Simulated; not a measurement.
# BH₂− (singlet): correlated methods under varied settings at distance B1–H2 = 2.307 Å

Aim: run BH₂− (singlet) at one geometry under a spread of methods and options, and see what each costs and gives.

Program: an electronic-structure code, Gaussian basis. Level of theory: the settings change from run to run. These are calculated values, not measurements.

16 further runs of the same task are left out: 2 for a known fault of the program, 13 that didn't finish, 1 set aside as unsound or not needed.

**1. The system**

The geometry derives from a PBE0/def2-TZVPD stationary point (not a proven minimum). One bond is set to the value named and the two fragments are kept rigid.

3 atoms, charge -1, spin multiplicity 1.

Atoms are counted from 1 here; the program's logs count them from 0.

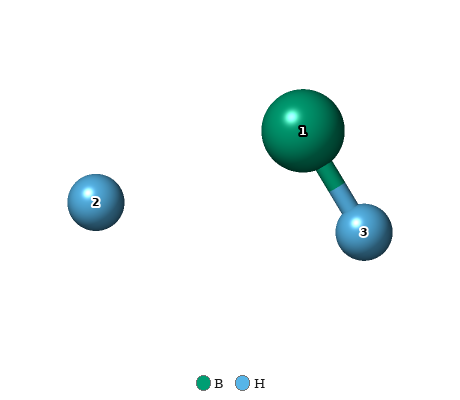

The structure; boron teal, hydrogen blue; atoms are numbered from 1 in the order of the file.

Geometry (Å):

```
B     0.0000   -0.1758    0.0647
H     0.0000    1.2763   -1.7279
H     0.0000    0.6092    1.0338
```

**2. HF/6-31++G****

Contents of in.yaml:

```yaml
crystal:
  periodic: [false, false, false]
  atoms:
    - {symbol: B, position_ang: [0.000000, -0.175791, 0.064717]}
    - {symbol: H, position_ang: [0.000000, 1.276319, -1.727941]}
    - {symbol: H, position_ang: [0.000000, 0.609191, 1.033793]}
basis:
  gaussian: {orbitals: "6-31++G**"}
total_charge: -1
magnetization: {spin_polarized: false}
hamiltonian: {xc: hf}
scf: {lower_state_search: full}
output: {orbitals: {seedname: orbitals}}
```

The run is started by

```bash
$ dft run in.yaml --threads 1 --pin off --events-out ev --progress --plain --max-ram 2393MiB
```

The log of the run:

```text
Functional definition: HF
  name "HF"
  cite "Fock, Z. Phys. 61, 126 (1930) doi:10.1007/BF01340294"
  parent pbe
  exchange = exact_x
  correlation = 0
349 factors; their error is unknown
mean field evaluation 1: about -696.2680 eV, gradient 1.4e1 eV
mean field evaluation 2: about -697.5766 eV, gradient 4.6e0 eV
mean field evaluation 4: about -697.7437 eV, gradient 4.4e-1 eV
mean field evaluation 8: about -697.7453 eV, gradient 1.2e-1 eV
mean field evaluation 16: about -680.9711 eV, gradient 1.1e1 eV
mean field -697.74538125 eV, -25.6416698120 hartree, gradient 1.9e-5 eV, S^2 0.000000; 0 other end points of the search recorded, 0 dependent functions left out
reference -697.74538125 eV, -25.6416698120 hartree; 4, 4 occupied and 27, 27 virtual orbitals, 349 factors
Total energy: -697.74538125 eV, -25.6416698120 hartree
```

Wall time 0.09 s (1 thread of Arm Neoverse V1, shared host).

**3. CASCI(4,7)/6-31++G****

in.yaml: that of step 2 with these lines changed.

```diff
@@ -9,5 +9,3 @@
 total_charge: -1
-magnetization: {spin_polarized: false}
-hamiltonian: {xc: hf}
+correlation: {active_space: {window: {electrons: 4, orbitals: 7}, fixed_orbitals: true}}
 scf: {lower_state_search: full}
-output: {orbitals: {seedname: orbitals}}
```

Same command.

The log of the run:

```text
Functional definition: HF
  name "HF"
  cite "Fock, Z. Phys. 61, 126 (1930) doi:10.1007/BF01340294"
  parent pbe
  exchange = exact_x
  correlation = 0
277 factors; integrals over basis functions are off by at most 8.6e-4 eV
mean field evaluation 1: about -696.2685 eV, gradient 1.4e1 eV
mean field evaluation 2: about -696.2689 eV, gradient 1.4e1 eV
mean field evaluation 4: about -697.7007 eV, gradient 1.6e0 eV
mean field evaluation 8: about -697.7454 eV, gradient 1.0e-3 eV
mean field evaluation 16: about -697.5742 eV, gradient 4.6e0 eV
mean field -697.74536657 eV, -25.6416692727 hartree, gradient 9.5e-6 eV, S^2 0.000000; 0 other end points of the search recorded, 0 dependent functions left out
reference -697.74536657 eV, -25.6416692727 hartree; 4, 4 occupied and 27, 27 virtual orbitals, 277 factors
state -697.84564455 eV, -25.6453544205 hartree
Total energy: -697.84564455 eV, -25.6453544205 hartree
```

It took 0.12 s on 1 thread of Arm Neoverse V1, shared host.

From the report: 261 determinants; active occupations 2.00, 1.99, 0.01, 0.01, 0.00, 0.00, 0.00.

**4. BCCD(T) on RHF/cc-pVTZ-DK**

Contents of in.yaml:

```yaml
crystal:
  periodic: [false, false, false]
  atoms:
    - {symbol: B, position_ang: [0.000000, -0.175791, 0.064717]}
    - {symbol: H, position_ang: [0.000000, 1.276319, -1.727941]}
    - {symbol: H, position_ang: [0.000000, 0.609191, 1.033793]}
basis:
  gaussian: {orbitals: cc-pVTZ-DK}
total_charge: -1
magnetization: {spin_polarized: false}
correlation: {method: bccd_t, electrons: outside_noble_gas}
```

The command is unchanged.

The log of the run (excerpt; [...] marks lines left out):

```text
Functional definition: HF
  name "HF"
  cite "Fock, Z. Phys. 61, 126 (1930) doi:10.1007/BF01340294"
  parent pbe
[...]
321 factors; integrals over basis functions are off by at most 1.1e-3 eV
[...]
mean field -697.91601241 eV, -25.6479403914 hartree, gradient 1.6e-6 eV, S^2 0.000000; 0 other end points of the search recorded, 0 dependent functions left out; unrestricted orbitals would lower it
1 core orbitals not correlated: weight in the atoms' cores, before any rotation towards them, 1.000 or more for the frozen orbitals, at most 0.000 for the correlated occupied ones
reference -697.91601241 eV, -25.6479403914 hartree; 3, 3 occupied and 54, 54 virtual orbitals, 321 factors
second order -3.01888471 eV of doubles, -0.00000000 eV of singles
cycle   1  -3.54257310 eV  change   -5.2e-1 eV  update   8.5e-2
[...]
cycle  12  -3.87284650 eV  change   -1.9e-6 eV  update   4.1e-6
perturbative correction -0.15672037 eV, -0.0057593673 hartree
Total energy: -701.94557927 eV, -25.7960242424 hartree
Relativity: scalar
```

It took 0.6 s on 1 thread of Arm Neoverse V1, shared host.

From the report: correlation -4.0296 eV; largest double amplitude 0.12.

**5. NEVPT2(2,10)/6-31++G****

Contents of in.yaml:

```yaml
crystal:
  periodic: [false, false, false]
  atoms:
    - {symbol: B, position_ang: [0.000000, -0.175791, 0.064717]}
    - {symbol: H, position_ang: [0.000000, 1.276319, -1.727941]}
    - {symbol: H, position_ang: [0.000000, 0.609191, 1.033793]}
basis:
  gaussian: {orbitals: "6-31++G**"}
total_charge: -1
correlation: {method: sc_nevpt2, electrons: outside_noble_gas, active_space: {window: {electrons: 2, orbitals: 10}}}
output: {forces: true}
```

The command is unchanged.

The log of the run (excerpt; [...] marks lines left out):

```text
Functional definition: HF
  name "HF"
  cite "Fock, Z. Phys. 61, 126 (1930) doi:10.1007/BF01340294"
  parent pbe
[...]
277 factors; integrals over basis functions are off by at most 8.6e-4 eV
[...]
mean field -697.74536657 eV, -25.6416692727 hartree, gradient 9.5e-6 eV, S^2 0.000000; 0 other end points of the search recorded, 0 dependent functions left out; unrestricted orbitals would lower it
reference -697.74536657 eV, -25.6416692727 hartree; 4, 4 occupied and 27, 27 virtual orbitals, 277 factors
state -698.77838249 eV, -25.6796319076 hartree
state -698.77838249 eV, -25.6796319076 hartree; corrected -700.25895353 eV, -25.7340418897 hartree
state -698.52378589 eV, -25.6702756549 hartree
state -698.52378589 eV, -25.6702756549 hartree; corrected -700.29728553 eV, -25.7354505646 hartree
state -698.52378589 eV, -25.6702756549 hartree; corrected -700.29728553 eV, -25.7354505646 hartree
the orbitals are reached from a further start. From the first start the search ends at -698.77779496 eV, -25.6796103161 hartree
WARN: 3 active orbitals are nearly empty or full. The corrections depend on them more than the energy does, and are more stable in an active space without them
[...]
WARN: the results are in doubt because another end's mean lies 0.255 eV lower, and its corrected mean 0.038 eV higher
Total energy: -700.29728553 eV, -25.7354505646 hartree
Atom 0 at     0.000000    -0.175791     0.064717 Å, force    -0.000000     0.421682    -0.536628 eV/Å
Atom 1 at     0.000000     1.276319    -1.727941 Å, force     0.000000    -0.532725     0.961373 eV/Å
Atom 2 at     0.000000     0.609191     1.033793 Å, force    -0.000000     0.111043    -0.424745 eV/Å
Dipole moment:     0.000000    -0.079924     0.816349 e Å
In doubt: another end's mean lies 0.255 eV lower, and its corrected mean 0.038 eV higher
```

It took 7.5 s on 1 thread of Arm Neoverse V1, shared host.

From the report: 68 determinants; active occupations 1.92, 0.07, 0.01, 0.00, 0.00, 0.00, 0.00, 0.00, 0.00, 0.00. Mind the lines of doubt at the end of the log.

**6. BCCD/x2c-TZVPPall**

Contents of in.yaml:

```yaml
crystal:
  periodic: [false, false, false]
  atoms:
    - {symbol: B, position_ang: [0.000000, -0.175791, 0.064717]}
    - {symbol: H, position_ang: [0.000000, 1.276319, -1.727941]}
    - {symbol: H, position_ang: [0.000000, 0.609191, 1.033793]}
basis:
  gaussian: {orbitals: x2c-TZVPPall}
total_charge: -1
magnetization: {spin_polarized: true, initial_magnetization: 0}
hamiltonian: {xc: {name: r2SCAN}}
correlation: {method: bccd, electrons: outside_noble_gas}
output: {forces: true}
```

Same command.

The log of the run (excerpt; [...] marks lines left out):

```text
Functional definition: r2SCAN
  name "r2SCAN"
  cite "Furness, Kaplan, Ning, Perdew & Sun, J. Phys. Chem. Lett. 11, 8208 (2020) doi:10.1021/acs.jpclett.0c02405"
  cite "Furness, Kaplan, Ning, Perdew & Sun, J. Phys. Chem. Lett. 11, 9248 (2020) doi:10.1021/acs.jpclett.0c03077"
  parent r2scan
[...]
337 factors; integrals over basis functions are off by at most 1.1e-3 eV
[...]
mean field -703.45180012 eV, -25.8513768377 hartree, gradient 1.5e-6 eV, S^2 0.501798; 7 other end points of the search recorded, 0 dependent functions left out
1 core orbitals not correlated: weight in the atoms' cores, before any rotation towards them, 1.000 or more for the frozen orbitals, at most 0.000 for the correlated occupied ones
reference -697.92600649 eV, -25.6483076674 hartree; 3, 3 occupied and 55, 55 virtual orbitals, 337 factors
second order -2.97952026 eV of doubles, -0.18557600 eV of singles
cycle   1  -3.47532104 eV  change   -3.2e-1 eV  update   8.4e-2
[...]
cycle  26  -3.90593419 eV  change   -1.8e-7 eV  update   1.9e-7
[...]
Total energy: -701.83194069 eV, -25.7918481014 hartree
Relativity: scalar
Atom 0 at     0.000000    -0.175791     0.064717 Å, force    -0.000000     0.288350    -0.993924 eV/Å
Atom 1 at     0.000000     1.276319    -1.727941 Å, force     0.000000    -0.702478     1.319704 eV/Å
Atom 2 at     0.000000     0.609191     1.033793 Å, force     0.000000     0.414128    -0.325780 eV/Å
Dipole moment:     0.000000    -0.058357     0.762806 e Å
```

It took 11 s on 1 thread of Arm Neoverse V1, shared host; peak memory 0.27 GiB.

From the report: ⟨S²⟩ of the determinant 0.502 (pure singlet: 0.00); correlation -3.9059 eV; largest double amplitude 0.09. The determinant is far from a pure spin state, so its energy mixes those of several spin states (harmless only where they are near-degenerate, as at dissociation).

**7. CCSDT(Q)/B/def2-TZVP**

Contents of in.yaml:

```yaml
crystal:
  periodic: [false, false, false]
  atoms:
    - {symbol: B, position_ang: [0.000000, -0.175791, 0.064717]}
    - {symbol: H, position_ang: [0.000000, 1.276319, -1.727941]}
    - {symbol: H, position_ang: [0.000000, 0.609191, 1.033793]}
basis:
  gaussian: {orbitals: def2-TZVP}
total_charge: -1
magnetization: {spin_polarized: true, initial_magnetization: 0}
hamiltonian: {xc: {name: r2SCAN}, pseudopotentials: {relativity: none}}
correlation: {method: ccsdt_q_b, electrons: valence}
accuracy: high
```

The command is unchanged.

The log of the run (excerpt; [...] marks lines left out):

```text
Functional definition: r2SCAN
  name "r2SCAN"
  cite "Furness, Kaplan, Ning, Perdew & Sun, J. Phys. Chem. Lett. 11, 8208 (2020) doi:10.1021/acs.jpclett.0c02405"
  cite "Furness, Kaplan, Ning, Perdew & Sun, J. Phys. Chem. Lett. 11, 9248 (2020) doi:10.1021/acs.jpclett.0c03077"
  parent r2scan
[...]
654 factors; integrals over basis functions are off by at most 4.5e-9 eV
[...]
mean field -703.25991889 eV, -25.8443253326 hartree, gradient 3.9e-8 eV, S^2 0.500845; 7 other end points of the search recorded, 0 dependent functions left out
1 core orbitals not correlated: weight in the atoms' cores, before any rotation towards them, 1.000 or more for the frozen orbitals, at most 0.000 for the correlated occupied ones
reference -697.74368236 eV, -25.6416073791 hartree; 3, 3 occupied and 39, 39 virtual orbitals, 654 factors
second order -2.79286984 eV of doubles, -0.18317765 eV of singles
cycle   1  -3.28136389 eV  change   -3.1e-1 eV  update   8.9e-2
[...]
cycle  44  -3.90534455 eV  change   3.5e-10 eV  update  1.1e-10
perturbative correction -0.00756357 eV, -0.0002779561 hartree
Total energy: -701.65659048 eV, -25.7854041003 hartree
```

Run time: 44 s. Hardware: 1 thread of Arm Neoverse V1, shared host; peak memory 0.34 GiB.

From the report: ⟨S²⟩ of the determinant 0.501 (pure singlet: 0.00); correlation -3.9129 eV; T1 0.137; largest double amplitude 0.12. The determinant is far from a pure spin state, so its energy mixes those of several spin states (harmless only where they are near-degenerate, as at dissociation). The orbitals are Kohn-Sham ones, so correlation energy and T1 don't compare with those on Hartree-Fock orbitals.

**8. All runs side by side**

Where basis and cores are those of an earlier FCI/6-31++G** run (-701.0693 eV), and the state is the same kind, the miss against it is given. † marks a result that the program doubts.

```csv
level,correlated,functions,energy (eV),from FCI (meV),time
HF/6-31++G**,,31,-697.7454,3323.9,0.09 s
"CASCI(4,7)/6-31++G**",,31,-697.8456,3223.7,0.12 s
BCCD(T) on RHF/cc-pVTZ-DK,outside noble gas,58,-701.9456,,0.6 s
"NEVPT2(2,10)/6-31++G** †",outside noble gas,31,-700.2973,772.0,7.5 s
BCCD/x2c-TZVPPall (on r2SCAN orbitals),outside noble gas,59,-701.8319,,11 s
CCSDT(Q)/B/def2-TZVP (on r2SCAN orbitals),valence,43,-701.6566,,44 s
```

**9. Outcome**

| quantity | value |
| --- | --- |
| runs | 6 |
| quickest | HF/6-31++G**, 0.09 s |
| slowest | CCSDT(Q)/B/def2-TZVP (on r2SCAN orbitals), 44 s |

In words: Total energies in different bases, with other cores or another treatment of relativity can't be set against each other. CCSDT(Q)/B/def2-TZVP (on r2SCAN orbitals) took 489 times as long as HF/6-31++G**; the jobs differ in more than the method. Hartree-Fock, CASSCF and CASCI lack dynamic correlation by design.
